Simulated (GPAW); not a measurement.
## GeSe (Pnma): dielectric function

Wanted: the dielectric function of GeSe (Pnma), with cost.

Calculated with GPAW 26.7.0; PBE and many-body steps on it, plane waves.

The database entry behind the starting cell differs from later determinations by our own check (about 0.3 % short), so it need not match the best structure at ambient conditions.

**1. The structure**

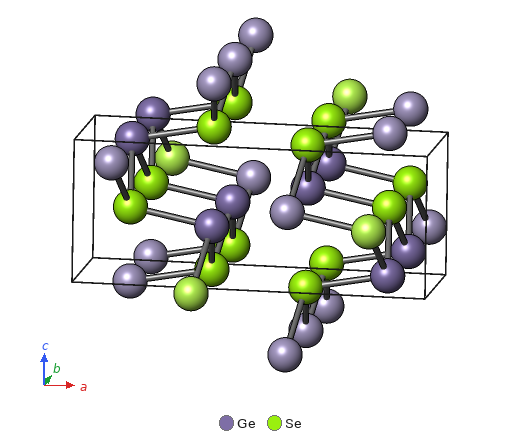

The starting structure, seen slightly off an axis (germanium purple, selenium green). 1×2×1 cells are drawn. Some periodic images of atoms are drawn too.

As a file:

```cif
data_structure
_symmetry_space_group_name_H-M 'P 1'
_symmetry_Int_Tables_number 1
_cell_length_a 10.7900
_cell_length_b 3.8200
_cell_length_c 4.3800
_cell_angle_alpha 90.000
_cell_angle_beta 90.000
_cell_angle_gamma 90.000
_cell_volume 180.53
loop_
_atom_site_label
_atom_site_type_symbol
_atom_site_fract_x
_atom_site_fract_y
_atom_site_fract_z
_atom_site_occupancy
Ge1 Ge 0.12100 0.75000 0.89400 1
Ge2 Ge 0.62100 0.75000 0.60600 1
Ge3 Ge 0.37900 0.25000 0.39400 1
Ge4 Ge 0.87900 0.25000 0.10600 1
Se5 Se 0.85200 0.75000 0.49700 1
Se6 Se 0.35200 0.75000 0.00300 1
Se7 Se 0.64800 0.25000 0.99700 1
Se8 Se 0.14800 0.25000 0.50300 1
```

The cell and positions come from the Crystallography Open Database and are kept as given unless a step says otherwise.

**2. Empty states on the mesh, 2×6×6 mesh, 240 bands**

This step: GPAW 26.7.0; DFT, PBE, plane waves, PAW.

The sums over transitions need many empty states on a uniform mesh; this step solves for them.

Input file run.py:

```python
import json
import numpy as np
from gpaw.mpi import world
from gpaw import GPAW

calc = GPAW('gs.gpw').fixed_density(kpts={'size': (2, 6, 6), 'gamma': True},
    nbands=280,
    convergence={'bands': 240},
    txt='nscf.txt')
calc.write('full.gpw', mode='all')
res = {}
kpts = calc.get_ibz_k_points()
res['kpts'] = kpts
res['eigenvalues'] = [calc.get_eigenvalues(kpt=k) for k in range(len(kpts))]
res['n_electrons'] = calc.get_number_of_electrons()

if world.rank == 0:
    with open('result.json', 'w') as f:
        json.dump(res, f, default=lambda x: x.tolist())
```

On the command line:

```bash
mpirun -n 4 gpaw python run.py
```

Numbers of over 12 decimals in the logs are rounded to 6 here.

Output:

```text
Diagonalizing LCAO Hamiltonian
Converting LCAO to pw mode
convergence criteria:
- Maximum integral of absolute [eigenst]ate change: 4e-08 eV^2 / valence electron
maximum number of iterations: 100

SCF iterations
|iter     |     time |      energy | eigst |  dens |
|iter:   1|  |             | +4.20 |       |
|iter:   2|  |             | +3.02 |       |
|iter:   3|  |             | +1.91 |       |
[...]
|iter:  13|  |             | -6.54 |       |
|iter:  14|  |             | -6.98 |       |
|iter:  15|  |             | -7.42c|       |
SCF steps: 15
  __  _  _
 | _ |_)|_||  |
 |__||  | ||/\| - 26.7.0

Input parameters:
  mode=PW(ecut=450.000000),
  convergence={'bands': 240},
  gpts=array([54, 20, 24]),
  kpts=MonkhorstPack(size=(2, 6, 6), gamma=True),
  maxiter=100,
  nbands=280,
  occupations=Occupations(name='fermi-dirac', width=0.001, fixmagmom=False),
  parallel={},
  xc=XC(name='PBE')
# Writing to full.gpw (mode='all')
  [... matrices ...]

timing:  # [seconds]
  Total: 0.187  # ━━━━━━━━━━━━━━━━━━━━━━━━━━━━━━━━━━━━━━━━━━━━━━━━━━━━━━━━━━━
```

The job ended after 7.7 min (4 MPI ranks of Arm Neoverse V1, shared host; peak memory 1.8 GiB; 31 min of CPU time).

Numbers from this step:

| Item | Value |
| --- | --- |
| gap | 0.6254 eV |
| k of the valence top | 0, 0, 0.3333 |
| k of the conduction bottom | 0, 0, 0 |
| least direct gap | 0.7203 eV |
| k points computed | 40 |
| lowest point of the top converged band, above the valence top | 55.1758 eV |

On this mesh the gap is 0.625 eV.

**3. RPA response**

The response function is computed on a frequency grid, with local fields up to the given cutoff.

This step: linear response, RPA, on PBE, plane waves, PAW.

Input file run.py:

```python
import json
import numpy as np
from gpaw.mpi import world
from gpaw.response.df import DielectricFunction

df = DielectricFunction('full.gpw',
    ecut=50,
    nbands=240,
    eta=0.2,
    frequencies={'type': 'nonlinear', 'domega0': 0.05, 'omega2': 10.0},
    intraband=False,
    txt='df.txt')
res = {'optical': {}, 'eels': []}
for d in 'xyz':
    y0, y = df.get_dielectric_function(direction=d, xc='RPA', filename=None)
    res['optical'][d] = [y0.real, y0.imag, y.real, y.imag]
res['w'] = df.get_frequencies()
for q_c in [[0.5, 0, 0], [1.0, 0, 0], [1.5, 0, 0]]:
    res['eels'].append(df.get_eels_spectrum(q_c=q_c, xc='RPA', filename=None))

if world.rank == 0:
    with open('result.json', 'w') as f:
        json.dump(res, f, default=lambda x: x.tolist())
```

On the command line:

```bash
mpirun -n 4 gpaw python run.py
```

Output:

```text
Using integrator: PointIntegrator
NonLinearFrequencyDescriptor(from 0.000 to 72.321 eV, 363 points)
Nonperiodic BCs:  [False False False]
Using integrator: PointIntegrator
NonLinearFrequencyDescriptor(from 0.000 to 72.321 eV, 363 points)
Nonperiodic BCs:  [False False False]

Calculating chi0 body with:
    Ground state adapter containing:
    Number of spins: 1
    Number of kpoints: 72
    Number of irreducible kpoints: 40
    Number of completely occupied states: 20
    Number of partially occupied states: 20
    Occupied states memory: 7.91015625 M / cpu

    Linear response parametrization:
    q_c: [0.0, 0.0, 0.0]
    Number of frequency points: 363
    Planewave cutoff: 50.0
    Number of bands: 240
    Number of planewaves: 141
    Broadening (eta): 0.2
    comm.size: 4
    kncomm.size: 4
    blockcomm.size: 1

    Memory estimate of potentially large arrays:
        chi0_wGG: 110.119675 M / cpu
Integrating chi0 body.

Symmetries of q_c:
    Direct symmetries (Uq -> q): 2
    Indirect symmetries (TUq -> q): 0
In total 2 allowed symmetries.

  [... matrices ...]
40 groups of equivalent kpoints. 44.444444% reduction.

Integral kind: spectral function

Calculating chi0 optical extensions with:
    Ground state adapter containing:
    Number of spins: 1
    Number of kpoints: 72
    Number of irreducible kpoints: 40
    Number of completely occupied states: 20
    Number of partially occupied states: 20
    Occupied states memory: 7.91015625 M / cpu

    Linear response parametrization:
    Number of frequency points: 363
    Planewave cutoff: 50.0
    Number of bands: 240
    Number of planewaves: 141
    Broadening (eta): 0.2
Integrating chi0 head and wings.

Symmetries of q_c:
    Direct symmetries (Uq -> q): 2
    Indirect symmetries (TUq -> q): 0
In total 2 allowed symmetries.

  [... matrices ...]
40 groups of equivalent kpoints. 44.444444% reduction.

Integral kind: spectral function wings

Calculating chi0 body with:
    Ground state adapter containing:
    Number of spins: 1
    Number of kpoints: 72
    Number of irreducible kpoints: 40
    Number of completely occupied states: 20
    Number of partially occupied states: 20
    Occupied states memory: 7.91015625 M / cpu

    Linear response parametrization:
    q_c: [0.5, 0.0, 0.0]
    Number of frequency points: 363
    Planewave cutoff: 50.0
    Number of bands: 240
    Number of planewaves: 160
    Broadening (eta): 0.2
    comm.size: 4
    kncomm.size: 4
    blockcomm.size: 1

    Memory estimate of potentially large arrays:
        chi0_wGG: 141.796875 M / cpu
Integrating chi0 body.

Symmetries of q_c:
    Direct symmetries (Uq -> q): 2
    Indirect symmetries (TUq -> q): 0
In total 2 allowed symmetries.

  [... matrices ...]
40 groups of equivalent kpoints. 44.444444% reduction.

Integral kind: spectral function

[... 2 further calls ...]
```

It took 2 min on 4 MPI ranks; peak memory 2.8 GiB.

Numbers from this step:

```yaml
eps_at_zero_frequency: 18.44
the_same_without_local_fields: 20.50
```

The static value is 18.44.

The ε₂ has structure finer than the step of the table below, so its rows give means over 2.5 eV, whole bins alone (the curve runs from 0 to 39.8 eV). Peaks (eV: height): xx, no local fields 1.60: 28.5, 3.20: 22.0; xx, local fields 1.60: 26.6; yy, no local fields 2.60: 27.5; yy, local fields 2.60: 23.8; zz, no local fields 3.20: 25.

RPA, broadening 0.2 eV. Table of ε₂ by photon energy; means over each step:

```
photon energy (eV)  xx, no local fields  xx, local fields  yy, no local fields  yy, local fields  zz, no local fields  zz, local fields
               2.5                 21.1              18.7                 18.0              16.2                 17.4              14.9
               5.0                 12.1              9.67                 10.8              10.0                 10.8              9.94
               7.5                 3.75              3.66                 3.50              3.14                 3.40              2.95
              10.0                 2.49              2.45                 2.11              1.89                 2.38              2.10
              12.5                0.908              1.31                0.950             0.989                 1.10              1.28
              15.0                0.537             0.625                0.520             0.505                0.553             0.639
              17.5                0.342             0.382                0.369             0.385                0.364             0.398
              20.0                0.199             0.290                0.205             0.314                0.213             0.300
              22.5                0.141             0.201                0.135             0.199                0.137             0.206
              25.0               0.0952             0.141               0.0930             0.138               0.0934             0.152
              27.5               0.0685             0.111               0.0701             0.111               0.0723             0.120
              30.0               0.0516            0.0893               0.0557            0.0987               0.0519            0.0989
              32.5               0.0430            0.0781               0.0399            0.0801               0.0384            0.0798
              35.0               0.0318            0.0691               0.0307            0.0675               0.0285            0.0605
              37.5               0.0231            0.0498               0.0233            0.0561               0.0225            0.0466
```

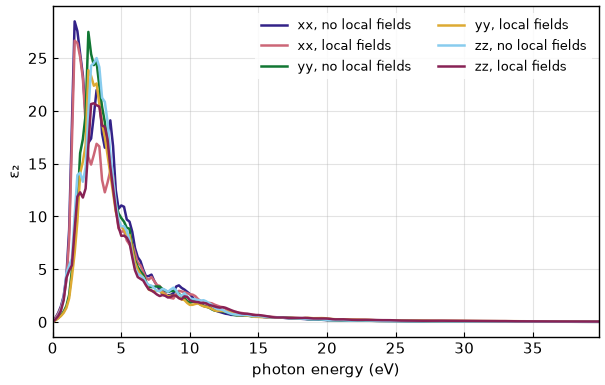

ε₂ against photon energy.

Optical limit, local fields. The loss function by energy loss; read off at these points:

```
energy loss (eV)      xx      yy      zz
            0.00       0       0       0
            2.50  0.0557  0.0257  0.0285
            5.00   0.109  0.0966   0.103
            7.50   0.194   0.228   0.245
           10.00   0.311   0.376   0.378
           12.50   0.429   0.627   0.559
           15.00   0.981    1.64    1.21
           16.20    1.64    2.49    2.06
           17.20    2.43    2.43    2.54
           17.50    2.61    2.44    2.52
           18.00    2.88    2.35    2.46
           20.00    2.86    2.17    2.18
           22.50    1.41    1.04    1.06
           25.00   0.688   0.516   0.615
           27.50   0.352   0.292   0.338
           30.00   0.227   0.239   0.232
           32.50   0.174   0.166   0.171
           35.00   0.141   0.125   0.121
           37.50  0.0873   0.106  0.0847
```

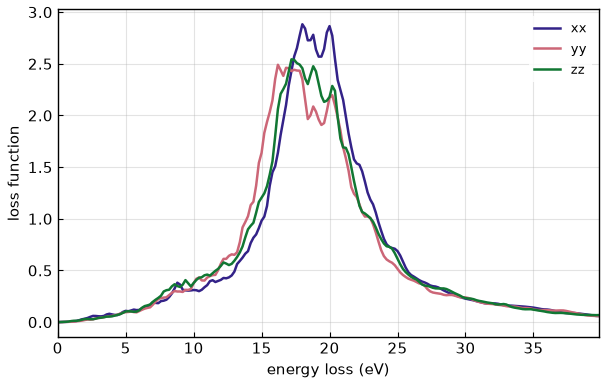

Loss function against energy loss.

RPA, local fields; q along the first reciprocal vector. Table of -Im 1/eps(q) by energy loss; read off at these points:

```
energy loss (eV)  q = 0.291 1/A  q = 0.873 1/A
            0.00              0              0
            2.50         0.0303         0.0435
            5.00         0.0947         0.0963
            7.50          0.242          0.134
           10.00          0.290          0.191
           12.50          0.442          0.302
           15.00          0.973          0.454
           17.50           2.64          0.913
           17.80           2.79           1.02
           20.00           2.72           2.01
           21.60           1.61           2.19
           22.50           1.25           2.13
           25.00          0.591           1.07
           27.50          0.337          0.577
           30.00          0.207          0.326
           32.50          0.136          0.169
           35.00         0.0853          0.112
           37.50         0.0569         0.0778
```

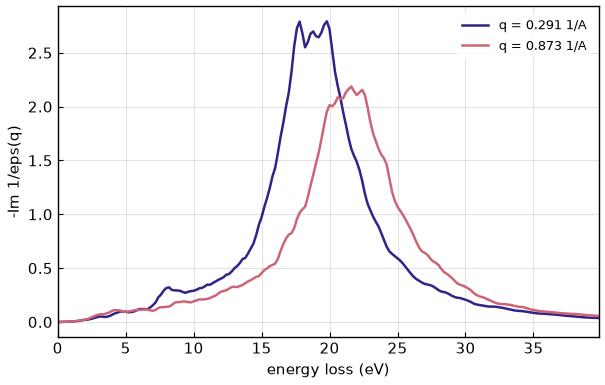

-Im 1/eps(q), plotted against energy loss.

**4. ALDA response**

This step: linear response, ALDA, on PBE, plane waves, PAW.

Edit run.py of step 3 so:

```diff
@@ -14,7 +14,7 @@
 for d in 'xyz':
-    y0, y = df.get_dielectric_function(direction=d, xc='RPA', filename=None)
+    y0, y = df.get_dielectric_function(direction=d, xc='ALDA', filename=None)
     res['optical'][d] = [y0.real, y0.imag, y.real, y.imag]
 res['w'] = df.get_frequencies()
-for q_c in [[0.5, 0, 0], [1.0, 0, 0], [1.5, 0, 0]]:
-    res['eels'].append(df.get_eels_spectrum(q_c=q_c, xc='RPA', filename=None))
+for q_c in [[1.5, 0, 0]]:
+    res['eels'].append(df.get_eels_spectrum(q_c=q_c, xc='ALDA', filename=None))
```

On the command line:

```bash
mpirun -n 4 gpaw python run.py
```

Output:

```text
Using integrator: PointIntegrator
NonLinearFrequencyDescriptor(from 0.000 to 72.321 eV, 363 points)
Nonperiodic BCs:  [False False False]
Using integrator: PointIntegrator
NonLinearFrequencyDescriptor(from 0.000 to 72.321 eV, 363 points)
Nonperiodic BCs:  [False False False]

Calculating chi0 body with:
    Ground state adapter containing:
    Number of spins: 1
    Number of kpoints: 72
    Number of irreducible kpoints: 40
    Number of completely occupied states: 20
    Number of partially occupied states: 20
    Occupied states memory: 7.91015625 M / cpu

    Linear response parametrization:
    q_c: [0.0, 0.0, 0.0]
    Number of frequency points: 363
    Planewave cutoff: 50.0
    Number of bands: 240
    Number of planewaves: 141
    Broadening (eta): 0.2
    comm.size: 4
    kncomm.size: 4
    blockcomm.size: 1

    Memory estimate of potentially large arrays:
        chi0_wGG: 110.119675 M / cpu
Integrating chi0 body.

Symmetries of q_c:
    Direct symmetries (Uq -> q): 2
    Indirect symmetries (TUq -> q): 0
In total 2 allowed symmetries.

  [... matrices ...]
40 groups of equivalent kpoints. 44.444444% reduction.

Integral kind: spectral function

Calculating chi0 optical extensions with:
    Ground state adapter containing:
    Number of spins: 1
    Number of kpoints: 72
    Number of irreducible kpoints: 40
    Number of completely occupied states: 20
    Number of partially occupied states: 20
    Occupied states memory: 7.91015625 M / cpu

    Linear response parametrization:
    Number of frequency points: 363
    Planewave cutoff: 50.0
    Number of bands: 240
    Number of planewaves: 141
    Broadening (eta): 0.2
Integrating chi0 head and wings.

Symmetries of q_c:
    Direct symmetries (Uq -> q): 2
    Indirect symmetries (TUq -> q): 0
[...]
RSHE of atom 2
      (l,m)   max weight  avg weight  included
[...]
[... further lines of this kind ...]
      In total: 1.000000 of the surface norm square is covered on average
      In total: 1.000000 of the surface norm square could be covered on average

[...]
(4,-2)  0.00000000  0.00000000  yes
      (4,-1)  0.00000000  0.00000000  yes
[...]
[... further lines of this kind ...]
[...]
Calculating ALDA kernel
Calculating f(G)
    Calculating PAW corrections

[...]
Calculating ALDA kernel
Calculating f(G)
    Calculating PAW corrections

[...]
[... matrices ...]

Calculating chi0 body with:
    Ground state adapter containing:
    Number of spins: 1
    Number of kpoints: 72
    Number of irreducible kpoints: 40
    Number of completely occupied states: 20
    Number of partially occupied states: 20
    Occupied states memory: 7.91015625 M / cpu

    Linear response parametrization:
    q_c: [1.5, 0.0, 0.0]
    Number of frequency points: 363
    Planewave cutoff: 50.0
    Number of bands: 240
    Number of planewaves: 160
    Broadening (eta): 0.2
    comm.size: 4
    kncomm.size: 4
    blockcomm.size: 1

    Memory estimate of potentially large arrays:
        chi0_wGG: 141.796875 M / cpu
Integrating chi0 body.

Symmetries of q_c:
    Direct symmetries (Uq -> q): 2
    Indirect symmetries (TUq -> q): 0
In total 2 allowed symmetries.

  [... matrices ...]
40 groups of equivalent kpoints. 44.444444% reduction.

Integral kind: spectral function

Calculating ALDA kernel
Calculating f(G)
    Calculating PAW corrections

[...]
RSHE of atom 6
      (l,m)   max weight  avg weight  included
      In total: 1.000000 of the surface norm square is covered on average
      In total: 1.000000 of the surface norm square could be covered on average

    RSHE of atom 7
      (l,m)   max weight  avg weight  included
      In total: 1.000000 of the surface norm square is covered on average
      In total: 1.000000 of the surface norm square could be covered on average
```

Elapsed: 97 s, on 4 MPI ranks; peak memory 2.8 GiB; 6.4 min of CPU time.

Numbers from this step:

* ε at zero frequency: 19.31
* the same without local fields: 20.50

The static value is 19.31.

**5. RPA response, local-field cutoff (2×6×6 mesh, 240 bands, screening to 5 eV, broadening 0.2 eV)**

This step: linear response, RPA, on PBE, plane waves, PAW.

Edit run.py of step 4 so:

```diff
@@ -6,3 +6,3 @@
 df = DielectricFunction('full.gpw',
-    ecut=50,
+    ecut=5,
     nbands=240,
@@ -14,3 +14,3 @@
 for d in 'xyz':
-    y0, y = df.get_dielectric_function(direction=d, xc='ALDA', filename=None)
+    y0, y = df.get_dielectric_function(direction=d, xc='RPA', filename=None)
     res['optical'][d] = [y0.real, y0.imag, y.real, y.imag]
@@ -18,3 +18,3 @@
 for q_c in [[1.5, 0, 0]]:
-    res['eels'].append(df.get_eels_spectrum(q_c=q_c, xc='ALDA', filename=None))
+    res['eels'].append(df.get_eels_spectrum(q_c=q_c, xc='RPA', filename=None))
```

On the command line:

```bash
mpirun -n 4 gpaw python run.py
```

Output:

```text
Using integrator: PointIntegrator
NonLinearFrequencyDescriptor(from 0.000 to 72.321 eV, 363 points)
Nonperiodic BCs:  [False False False]
Using integrator: PointIntegrator
NonLinearFrequencyDescriptor(from 0.000 to 72.321 eV, 363 points)
Nonperiodic BCs:  [False False False]

Calculating chi0 body with:
    Ground state adapter containing:
    Number of spins: 1
    Number of kpoints: 72
    Number of irreducible kpoints: 40
    Number of completely occupied states: 20
    Number of partially occupied states: 20
    Occupied states memory: 7.91015625 M / cpu

    Linear response parametrization:
    q_c: [0.0, 0.0, 0.0]
    Number of frequency points: 363
    Planewave cutoff: 5.0
    Number of bands: 240
    Number of planewaves: 3
    Broadening (eta): 0.2
    comm.size: 4
    kncomm.size: 4
    blockcomm.size: 1

    Memory estimate of potentially large arrays:
        chi0_wGG: 0.049850 M / cpu
Integrating chi0 body.

Symmetries of q_c:
    Direct symmetries (Uq -> q): 2
    Indirect symmetries (TUq -> q): 0
In total 2 allowed symmetries.

  [... matrices ...]
40 groups of equivalent kpoints. 44.444444% reduction.

Integral kind: spectral function

Calculating chi0 optical extensions with:
    Ground state adapter containing:
    Number of spins: 1
    Number of kpoints: 72
    Number of irreducible kpoints: 40
    Number of completely occupied states: 20
    Number of partially occupied states: 20
    Occupied states memory: 7.91015625 M / cpu

    Linear response parametrization:
    Number of frequency points: 363
    Planewave cutoff: 5.0
    Number of bands: 240
    Number of planewaves: 3
    Broadening (eta): 0.2
Integrating chi0 head and wings.

Symmetries of q_c:
    Direct symmetries (Uq -> q): 2
    Indirect symmetries (TUq -> q): 0
In total 2 allowed symmetries.

  [... matrices ...]
40 groups of equivalent kpoints. 44.444444% reduction.

Integral kind: spectral function wings

Calculating chi0 body with:
    Ground state adapter containing:
    Number of spins: 1
    Number of kpoints: 72
    Number of irreducible kpoints: 40
    Number of completely occupied states: 20
    Number of partially occupied states: 20
    Occupied states memory: 7.91015625 M / cpu

    Linear response parametrization:
    q_c: [1.5, 0.0, 0.0]
    Number of frequency points: 363
    Planewave cutoff: 5.0
    Number of bands: 240
    Number of planewaves: 4
    Broadening (eta): 0.2
    comm.size: 4
    kncomm.size: 4
    blockcomm.size: 1

    Memory estimate of potentially large arrays:
        chi0_wGG: 0.088623046875 M / cpu
Integrating chi0 body.

Symmetries of q_c:
    Direct symmetries (Uq -> q): 2
    Indirect symmetries (TUq -> q): 0
In total 2 allowed symmetries.

  [... matrices ...]
40 groups of equivalent kpoints. 44.444444% reduction.

Integral kind: spectral function
```

The job ended after 69 s (4 MPI ranks; peak memory 1.7 GiB).

This step gave:

```yaml
eps_at_zero_frequency: 20.45
the_same_without_local_fields: 20.50
```

The static value is 20.45.

[end of part 1 of 2]

[Paths, hosts, dates, memory and timing lines, banners, echoed tables and standing remarks are left out of the program output.]

[Logs are printed without paths, hosts, clocks, repeated set-up lines and the standing remarks that a program may print on its own settings, such as how far it seeks lower states.]

[Runs of the session that timed out or met a known fault of the program may be left out.]

[Hosts, paths, dates, database ids (printed as entryN), source tags and the programs' standing remarks are cut or masked in the printed files.]
